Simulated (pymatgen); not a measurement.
# CrN seen with X-rays and with neutrons

CrN in the trigonal space group R3̄m, with a = 3.009 Å and c = 6.840 Å (computed by DFT). The two patterns below are simulations from the same structure, for X-rays of 0.7293 Å and neutrons of 1.5402 Å (without magnetic scattering). The axis Q = 4π sin θ/λ doesn’t depend on the wavelength, so lines of the same planes stand at the same place.

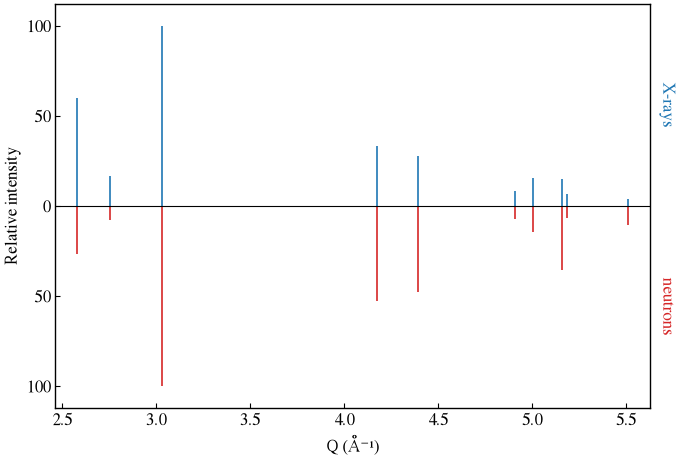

(012), at d = 2.073 Å, is the strongest line with both in the range shown. (101) goes from 60 % with X-rays to 27 % with neutrons. X-rays scatter from electrons, so Cr with 24 of them outweighs N with 7, and the atoms' scattering falls off towards high Q. Neutrons scatter from nuclei, without such a fall-off, and with scattering lengths that have nothing to do with the number of electrons: 3.6 fm for Cr and 9.4 fm for N. The X-ray pattern was computed with the atoms at rest, the neutron pattern with a B factor of 0.7 Å². Both patterns are scaled to their strongest line in the range shown; lines under about 2 % are missing. The structure is taken as given: this run doesn't tell whether it is the form that the compound takes at room conditions.

What the underlying runs cost (pymatgen, CrN), all on 1 thread of Arm Neoverse V2, shared host:

| run | wall time |
| --- | --- |
| X-ray powder pattern | 1.4 s |
| neutron powder pattern | 1.4 s |
